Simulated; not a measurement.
# The antisite Zn_S in ZnS (F-43m) at charge −1, part 2 of 2

Aim: the structure, spin and electronic states of Zn_S in ZnS (F-43m) with charge −1. The model is a cell of 54 host atoms with 1 S taken out and 1 Zn put in.

Plane-wave PAW DFT, r2SCAN; relaxation and single points of a defect supercell at fixed charge in a uniform background.

So far: The starting structure; Geometry, r2SCAN.

## (2) Geometry, r2SCAN (continued)

Level of this step: plane-wave PAW DFT, r2SCAN; relaxation of all atoms of a defect supercell at fixed charge in a uniform background; PAW set soft_1.

Step by step:

| step | energy less that of the first step (eV) | largest force component (eV/Å) |
| --- | --- | --- |
| 1 | 0.0000 | 0.7303 |
| 2 | -0.5001 | 0.3747 |
| 3 | -0.5611 | 1.1305 |
| 4 | -0.7153 | 0.3535 |
| 5 | -0.7980 | 0.2298 |
| 6 | -0.8159 | 0.5654 |
| 7 | -0.8845 | 0.3738 |
| 8 | -0.9984 | 0.3039 |
| 9 | -1.0569 | 0.1840 |
| 10 | -1.0786 | 0.1116 |
| 11 | -1.0778 | 0.1400 |
| 12 | -1.0865 | 0.0343 |
| 13 | -1.0878 | 0.0461 |
| 14 | -1.0894 | 0.0237 |
| 15 | -1.0860 | 0.1368 |
| 16 | -1.0901 | 0.0110 |

Relaxation steps 11, 15 were tried and not accepted.

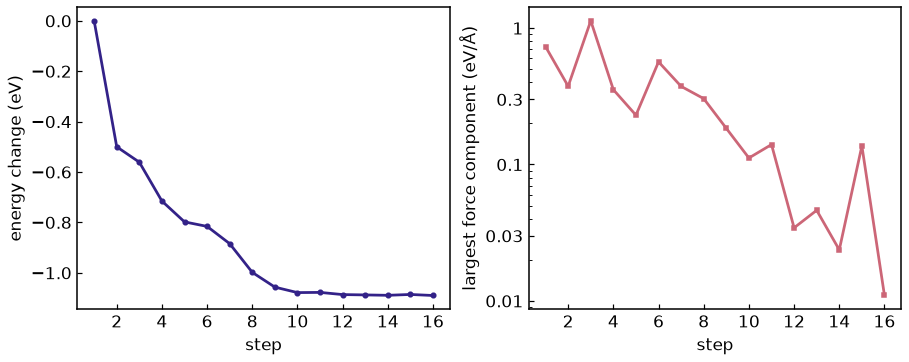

Energy and largest force along the relaxation.

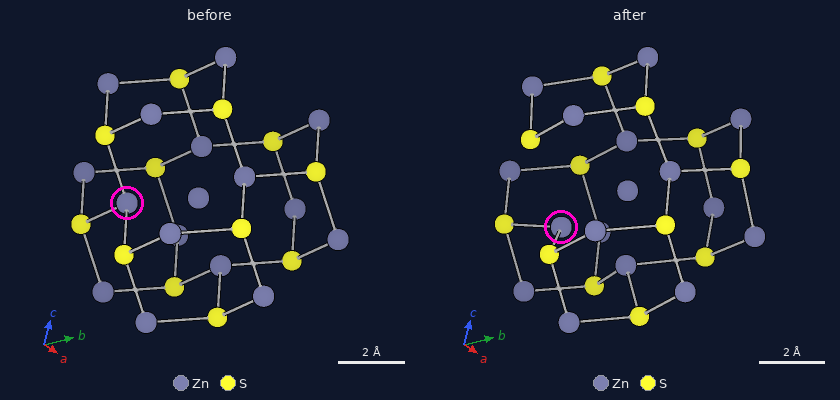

Before and after: the atoms that start within 5 Å of the centre. Zn29, which moves most, is ringed if it is among them.

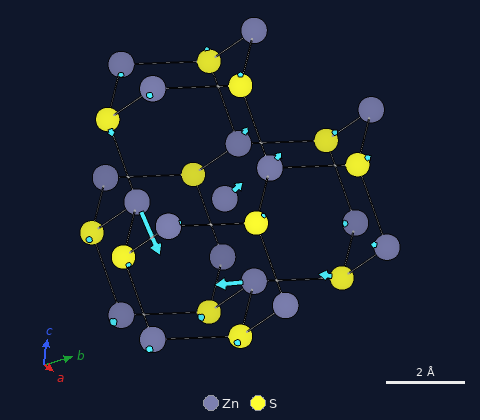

Displacements in the relaxation from the typed sites near the centre, exaggerated, the mean shift taken out; the longest in the cell stands for 0.94 Å.

The atoms that moved most (Å, from the sites as typed, ahead of the random displacement, the mean shift of all atoms taken out):

| atom | dx | dy | dz | length |
| --- | --- | --- | --- | --- |
| Zn29 | -0.486 | -0.595 | 0.544 | 0.941 |
| Zn33 | -0.353 | 0.289 | -0.328 | 0.562 |
| S14 | -0.112 | 0.175 | -0.184 | 0.277 |
| Zn10 | 0.258 | -0.016 | 0.062 | 0.266 |
| Zn35 | 0.171 | 0.033 | 0.024 | 0.176 |
| Zn27 | -0.120 | -0.085 | -0.083 | 0.168 |
| S6 | -0.103 | -0.097 | 0.087 | 0.166 |
| Zn17 | 0.162 | -0.022 | -0.029 | 0.166 |

The largest force component ends at 0.0110 eV/Å, within the tolerance of 0.02 eV/Å. The energy fell by 1.09 eV, counted from the randomly displaced start.

Neighbours of Zn10 at the end:

| atom | distance (Å) |
| --- | --- |
| Zn35 | 2.291 |
| Zn17 | 2.338 |
| Zn29 | 2.391 |
| Zn33 | 2.417 |
| S14 | 3.522 |
| S16 | 3.711 |
| S52 | 3.735 |
| S12 | 3.746 |
| S6 | 3.755 |
| S48 | 3.769 |

## (3) Single point

The relaxed structure is kept and the sampling changed to a 2×2×2 shifted mesh. This run also reports how far each state near the gap is spread, and the spin density at the nuclei.

The sampling is now a 2×2×2 shifted mesh.

The input, qm1_M1.point/input.yaml:

```yaml
crystal:
  checkpoint: "../qm1_M1.relax.run"
  host: checkpoint
total_charge: -1
basis:
  ecutwfc: 500
  xc_grid: 2
hamiltonian:
  xc: r2scan
  pseudopotentials: { kind: paw, paw: { folder: soft_1 } }
kpoints:
  mp_grid: { grid: [2, 2, 2], shift: [0.5, 0.5, 0.5] }
magnetization:
  spin_polarized: true
  initial_magnetization: 1
  spin_locking: { lock_magnetization: hard }
scf:
  occupations: { method: fermi_dirac, width: 0.01 }
  max_iter: 80
output:
  forces: true
  eigenvalues: true
  charged_corrections:
    epsilon: 6.09
    static_epsilon: 9.21
    defect_position: [0.25, 0.583333, 0.583333]
  eigenstates: { localisation: true }
  populations: true
  efg: {}
  band_densities: [{ bands: [v1, v1] }, { bands: [c1, c1] }]
  write_density: true
  write_potential: true
  volumetric_format: npy
checkpoint:
  read: "../qm1_M1.relax.run"
  write: "../qm1_M1.point.run"
  compress: false
  write_wavefunctions: false
  write_every: 100000
```

Launch:

```console
> dft run input.yaml --threads 4 --pin off --max-ram 15073MiB --backend cpu --events-out ev --progress --plain --runs-dir out
```

Numbers of over 12 decimals in the logs are rounded to 6 here.

Log:

```text
[...]
crystal.checkpoint: the structure is that of <dir>, a `relax` run, at its step 16: its result, under r2scan at a charge of -1 e; 54 atoms read, 0 with a starting moment; crystal.structure_sha256 for this input is
[...]
Crystal: 54 atoms, lattice volume = 1057.178 Å³
Basis set: ecut = 500 eV, 26813 PW (Γ), exchange–correlation on 180×180×180 points (8 copies of the dense FFT grid, shifted against one another)
Bands: 301, of which v1, the nominal top of the filled ones, is band 247 counted from 1 (246 counted from 0)
Symmetry: 1 space group operations
[...]
k-points: 4 of 8 (time reversal used)
[...]
Stability of the state it starts from, as read at its close in the collinear treatment: not read, because the mixer in use, unlike msr1, does not test its closes by its own steps (another_mixer); its run was given moments
Starting moments: Σ|m| = 1 μB on 54 of 54 sites; this step starts from the density that it was given
[...]
SCF iter  12: F=-116710.051076 eV  HF=-116710.051076 eV  |F-HF|=5.94e-9  |Δ(HF+E_count)|=   3.11e-8  Δρ=7.99e-7 (↑7.90e-7 ↓7.99e-7)  dr2=2.00e-8  dr2_τ=1.05e-10  dr2_m=1.44e-10  M=1.000 μB ∫|m|=1.114 μB  ethr=7.75e-12  ⟨swp⟩=8.1  Hψ=14868  notcnv=0
SCF 1 converged in 12 iterations: F = -116710.051076 eV  dr2 = 2.00e-8
[...]
this state was not tested for a lower state beside it, because the mixer in use, unlike msr1, does not test its closes by its own steps (another_mixer; see scf.mixing.algorithm and scf.lower_state_search)
SCF converged after 12 iterations
Magnetization: 1.0000 μB (247.0000 up, 246.0000 down)
Absolute magnetization: 1.1401 μB (∫|ρ↑−ρ↓|, with the PAW one-centre terms)
[...]
Per-site moments (μB) at R_I (Å): [(-1.8991002696559862e-5, 0.959809), (0.000110693, 0.948880), (0.000119536, 0.961246), [... 51 left out ...]
Free energy (F): -116710.051076 eV
[...]
Internal energy: -116710.051076 eV  (E = F + TS)
E sigma→0 (E₀):  -116710.051076 eV
Fermi energy:    7.941744 (↑ 7.995213, ↓ 7.705670) eV
[...]
--- Forces (eV/Å), atoms counted from 1 ---
  atom   1  Zn     0.03471055     0.01542303     0.01649039
  atom   2  S      0.00656007    -0.00663800     0.00061703
  [... 3 atoms left out ...]
  atom   6  S     -0.02807052     0.01484265    -0.01193697
  [... 3 atoms left out ...]
  atom  10  Zn     0.01276010    -0.12732890    -0.12550189
  [... 3 atoms left out ...]
  atom  14  S     -0.02314428    -0.02546176     0.01599398
  [... 2 atoms left out ...]
  atom  17  Zn     0.04441647     0.08084472     0.07783647
  [... 4 atoms left out ...]
  atom  22  S     -0.05710004    -0.04706528    -0.05004253
  [... 5 atoms left out ...]
  atom  28  S     -0.01210691    -0.06217763    -0.06177583
  atom  29  Zn     0.02637525     0.06543774     0.07546647
  [... 3 atoms left out ...]
  atom  33  Zn     0.02001446     0.05037090     0.07056600
  [... 1 atom left out ...]
  atom  35  Zn     0.08869023     0.08660584     0.08517819
  [... 10 atoms left out ...]
  atom  46  S     -0.02801091    -0.04408088    -0.04279136
  [... 8 atoms left out ...]
  max |Σ_I F_I| component: 5.53e-4 eV/Å
--- PAW observables at the nuclei: V_zz in 10²¹ V/m², potentials from the cell's mean, atoms counted from 1 ---
  [... 10 lines on atoms farther from the defect left out ...]
  atom   6  S  V_zz =    -3.851768   η = 0.2929   by run symmetry: allowed
            electrostatic potential = -1633.120358 V   contact ρ = 19867.260370 e/Å³   contact ρ_s (e/Å³): all electrons +0.005660, valence +0.005678
  [... 6 lines on atoms farther from the defect left out ...]
  atom  10  Zn V_zz =   +18.210907   η = 0.3633   by run symmetry: allowed
[...]
atom  14  S  V_zz =    +1.713342   η = 0.7345   by run symmetry: allowed
[...]
atom  17  Zn V_zz =    -1.991272   η = 0.5271   by run symmetry: allowed
[...]
atom  22  S  V_zz =    -2.569990   η = 0.7931   by run symmetry: allowed
[...]
atom  28  S  V_zz =    -1.299242   η = 0.4993   by run symmetry: allowed
[...]
atom  29  Zn V_zz =   +12.916331   η = 0.2615   by run symmetry: allowed
[...]
atom  33  Zn V_zz =    +8.091630   η = 0.1326   by run symmetry: allowed
[...]
atom  35  Zn V_zz =    -2.989343   η = 0.5427   by run symmetry: allowed
[...]
atom  46  S  V_zz =    -1.145538   η = 0.5596   by run symmetry: allowed
[...]
--- Charged-cell corrections in eV (Makov–Payne, q = -1.000 e, ε = 6.090 of the electrons, 9.210 with the ions) ---
[...]
E_corr1          = +0.335193  (monopole, q²α_M/2εL)
  F Makov-Payne    = n/a  (the rows are of the electrons' constant alone; dft place-levels tells what screens the charge)
[...]
--- Band table (eV; the first three rows and the last of 8) ---
[...]
[... further k-points left out ...]
--- Löwdin populations: 54 sites ---
  site symbol       q [e]    m [muB]
     0     Zn     10.6798    -0.0000
     1      S      7.1414     0.0000
  [... 3 atoms left out ...]
     5      S      7.1394    -0.0004
  [... 3 atoms left out ...]
     9     Zn     11.5214    -0.0016
  [... 3 atoms left out ...]
    13      S      7.1361    -0.0001
  [... 2 atoms left out ...]
    16     Zn     10.9620     0.1796
  [... 4 atoms left out ...]
    21      S      7.1514     0.0050
  [... 5 atoms left out ...]
    27      S      7.1427     0.0436
    28     Zn     11.0766     0.0008
  [... 3 atoms left out ...]
    32     Zn     10.9867     0.0015
  [... 1 atom left out ...]
    34     Zn     10.9755     0.1596
  [... 10 atoms left out ...]
    45      S      7.1415     0.0455
  [... 8 atoms left out ...]
  spilling = 0.012285 (of n_electrons = 493.000000)
--- Band densities, each state counted as filled ---
  window                                       electrons  max residual (eV)  cut levels
  bands: [v1, v1]                    1.000000 + 1.000000             4.6e-4           0
  bands: [c1, c1]                    1.000000 + 1.000000             4.4e-4           0
```

The job ended after 7.3 min (4 threads of Arm Neoverse V2, shared host; peak memory 8.2 GiB).

In the SCF lines HF is the Harris–Foulkes energy and dr2 the Hartree energy of the density residual, in eV; the loop may stop once dr2 is under the threshold and the program's other checks hold. Hψ counts applications of the Hamiltonian.

Under r2SCAN at a 2×2×2 shifted mesh the largest force component on this structure is 0.13 eV/Å, so it isn't at rest in these settings.

States next to the filling edge at the first k-point, on the run's own zero (eigenstates.tsv). The participation number counts the atoms that a state is spread over, of 54; bands count from 0.

| spin | band | energy (eV) | occupation | participation | largest share on | share |
| --- | --- | --- | --- | --- | --- | --- |
| down | 240 | 5.030 | 1.00 | 39.0 | S6 | 0.06 |
| down | 241 | 5.064 | 1.00 | 35.9 | S6 | 0.05 |
| down | 242 | 5.105 | 1.00 | 22.2 | S6 | 0.14 |
| down | 243 | 5.406 | 1.00 | 38.2 | S54 | 0.04 |
| down | 244 | 5.419 | 1.00 | 36.9 | S6 | 0.05 |
| down | 245 | 7.158 | 1.00 | 10.1 | Zn10 | 0.21 |
| down | 246 | 8.414 | 0.00 | 9.0 | Zn10 | 0.23 |
| down | 247 | 8.832 | 0.00 | 50.0 | Zn10 | 0.04 |
| down | 248 | 8.989 | 0.00 | 8.3 | Zn10 | 0.25 |
| down | 249 | 9.351 | 0.00 | 26.9 | Zn29 | 0.12 |
| down | 250 | 9.481 | 0.00 | 47.2 | Zn1 | 0.03 |
| up | 241 | 5.050 | 1.00 | 34.9 | S36 | 0.05 |
| up | 242 | 5.094 | 1.00 | 21.0 | S6 | 0.15 |
| up | 243 | 5.395 | 1.00 | 37.8 | S24 | 0.04 |
| up | 244 | 5.407 | 1.00 | 36.9 | S6 | 0.05 |
| up | 245 | 6.982 | 1.00 | 10.0 | Zn10 | 0.20 |
| up | 246 | 7.630 | 1.00 | 7.3 | Zn10 | 0.26 |
| up | 247 | 8.793 | 0.00 | 50.4 | Zn39 | 0.03 |
| up | 248 | 8.886 | 0.00 | 9.0 | Zn10 | 0.25 |
| up | 249 | 9.336 | 0.00 | 25.4 | Zn29 | 0.13 |
| up | 250 | 9.467 | 0.00 | 46.7 | Zn1 | 0.03 |
| up | 251 | 9.687 | 0.00 | 35.9 | Zn3 | 0.06 |

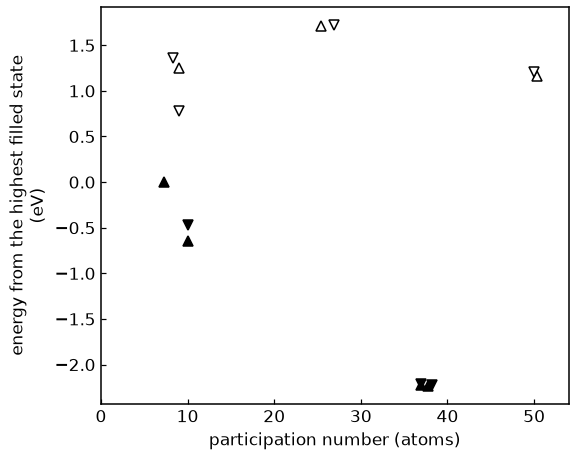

States next to the filling edge at the first k-point: energy against spread. Filled marks are occupied, open marks empty; triangles up and down are the spins.

Under r2SCAN at the first k-point of a 2×2×2 shifted mesh, the highest filled state is spin up, spread over 7 of 54 atoms, and the lowest empty one, 0.78 eV above it, is spin down, spread over 9 of 54 atoms.

Löwdin populations of the atoms near the centre, and their excess over far atoms of the same element, which can also hold differences between inequivalent host sites (the log counts sites from 0):

| atom | distance from the centre (Å) | electrons | excess |
| --- | --- | --- | --- |
| Zn10 | 0.27 | 11.521 | 0.842 |
| Zn29 | 2.14 | 11.077 | 0.397 |
| Zn33 | 2.24 | 10.987 | 0.307 |
| Zn35 | 2.47 | 10.976 | 0.296 |
| Zn17 | 2.47 | 10.962 | 0.282 |
| S14 | 3.55 | 7.136 | -0.008 |
| S6 | 3.69 | 7.139 | -0.005 |
| S46 | 3.81 | 7.142 | -0.003 |

The largest moments in the atoms' spheres: Zn17 0.07, Zn10 0.07, Zn35 0.06, S46 0.04, S28 0.04, S52 0.02 μB.

Contact couplings A = (2/3) μ0 ge μB gN μN ρs / (2S h), for each element's most abundant magnetic isotope:

| atom | isotope | distance from the centre (Å) | contact spin density (e/Å³) | A (MHz) |
| --- | --- | --- | --- | --- |
| Zn17 | 67Zn | 2.47 | 6.99 | 290.4 |
| Zn35 | 67Zn | 2.47 | 6.48 | 269.0 |
| S28 | 33S | 3.84 | 0.907 | 46.2 |
| S46 | 33S | 3.81 | 0.905 | 46.1 |
| Zn53 | 67Zn | 5.87 | 0.742 | 30.8 |
| Zn10 | 67Zn | 0.27 | -0.620 | -25.7 |
| S52 | 33S | 3.93 | 0.307 | 15.6 |
| S48 | 33S | 3.91 | 0.273 | 13.9 |
| S16 | 33S | 3.93 | 0.244 | 12.4 |
| S12 | 33S | 3.91 | 0.210 | 10.7 |

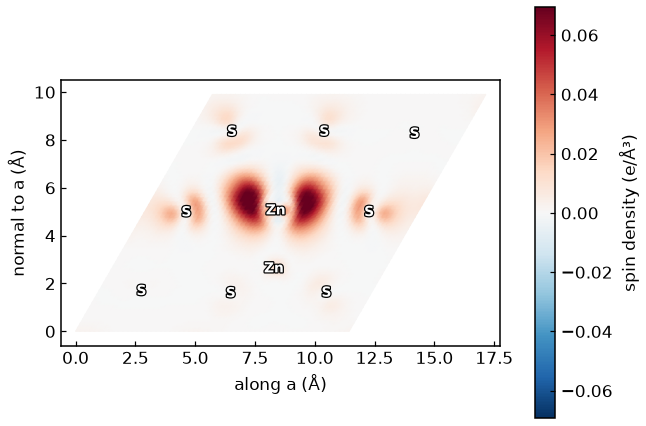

Spin density in the ac plane at fractional y = 0.583, through the centre, with atoms of S and Zn within 0.45 Å of it.

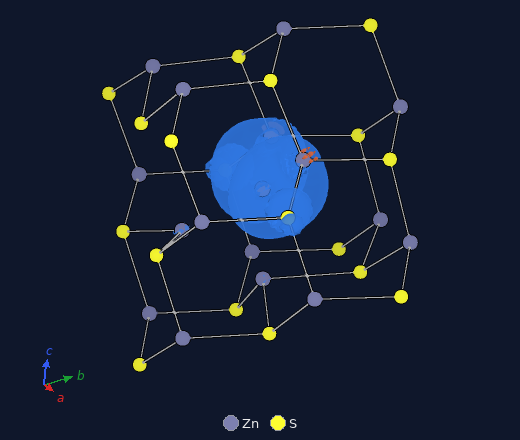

Surfaces of spin density = ±0.017 e/Å³, which hold about 50 % of the integral of its size. The two colours are the two signs. Atoms within 5.5 Å of the centre are drawn.

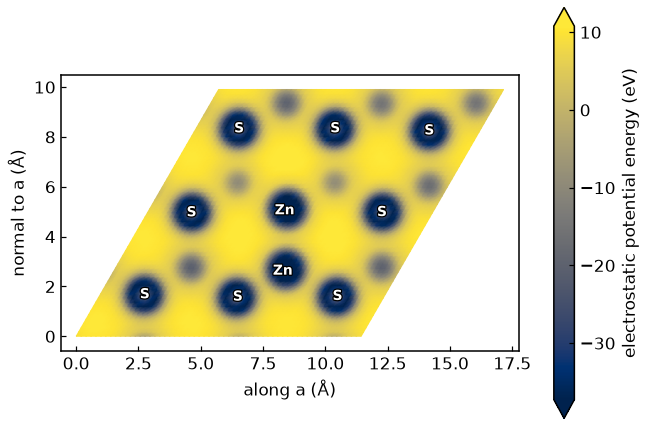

Electrostatic potential energy in the ac plane at fractional y = 0.583, through the centre, with atoms of S and Zn within 0.45 Å of it. With pseudopotentials it is smooth inside the atoms' cores, unlike the true potential.

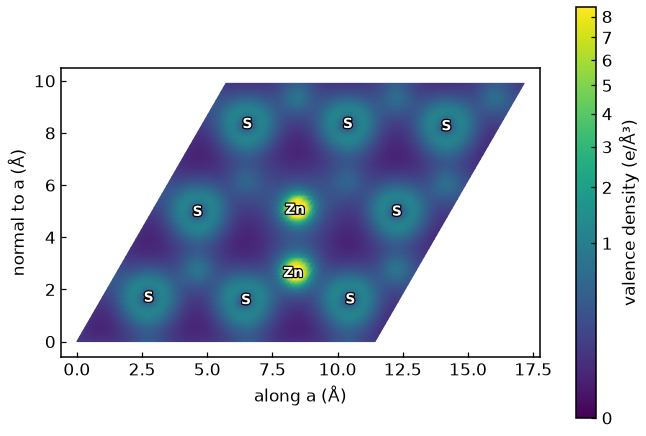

Valence density in the ac plane at fractional y = 0.583, through the centre, with atoms of S and Zn within 0.45 Å of it. It is the smooth field of the valence electrons, not physical close to the nuclei. The colour scale is stretched toward low values.

From the caveats of place-levels on the r2SCAN run of this state at a 2×2×2 shifted mesh, each cut to its opening words:

- charge −1 (1 μB): it parts from the run at its places by a charge that spreads by about 1.7 Å along one vector (1.6 Å or more is wide), by its potential at epsilon 6.09, taken [...]
- charge −1 (1 μB): its alignment with the host at atomic sites is doubtful: the mean over the far sites moves by +0.0563 eV from their farther parts to their nearer, more than [...]
- charge −1 (1 μB): flagged: stability check not made

## (4) Outcome

```yaml
charge: −1
total_moment: 1.00 μB, locked in the input
energy_gained_in_the_first_finished_relaxation_of_this_state_as_set_up: 1.09 eV, from the randomly displaced start
largest_displacement_from_the_ideal_sites: 0.94 Å
neighbours_of_zn10: Zn 2.29, Zn 2.34, Zn 2.39, Zn 2.42, S 3.52, S 3.71, S 3.73, S 3.75, S 3.76, S 3.77 Å
correction_by_place_levels_image_charge_and_alignment_r2scan: 0.21 eV
move_of_zn10_off_its_site: 0.27 Å
highest_filled_state_at_the_first_k_point: spin up, spread over 7 of 54 atoms
lowest_empty_state_at_the_first_k_point: 0.78 eV above it, spin down, spread over 9 of 54 atoms
largest_contact_hyperfine_coupling: 290 MHz (67Zn, Zn17)
```

What this shows: At charge −1 the cell relaxes by 1.09 eV from its start (a figure that depends in part on that start) in its first finished relaxation; after the last one (r2SCAN) atoms stand up to 0.94 Å from the ideal sites; at the first k-point the highest filled state is spread over 7 of 54 atoms and the lowest empty one lies 0.78 eV above it. place-levels (r2SCAN) holds charge −1 at 1 μB, and puts (0/−1) at 2.32 eV and (−1/−2) at 2.93 eV (with band filling) above the valence top, with a gap of 2.70 eV. The energy fell by 1.090 eV from the randomly displaced start; against the sites as typed, Zn29 ends farthest off, by 0.94 Å, once the mean shift is taken out. Against a neutral run at the same places, place-levels reads the difference in charge as wide (1.67 Å where it is widest against the cell, wide from 1.62 Å); the carrier so read can be that of either run. What this leaves open: r2SCAN makes the gap too small and tends to spread out bound carriers; force components of up to 0.13 eV/Å remain in a run at the final settings.

[Logs are printed without paths, hosts, clocks, repeated set-up lines and the standing remarks that a program may print on its own settings, such as how far it seeks lower states.]

[Hosts, paths, dates, database ids (printed as entryN), source tags and the programs' standing remarks are cut or masked in the printed files.]

[A defect's name tells the site on which it was built; relaxed atoms can leave that site.]

[For some hosts the program warned that the k-mesh of the response run may be too coarse for force constants and the static dielectric constant; such warnings are not shown here.]
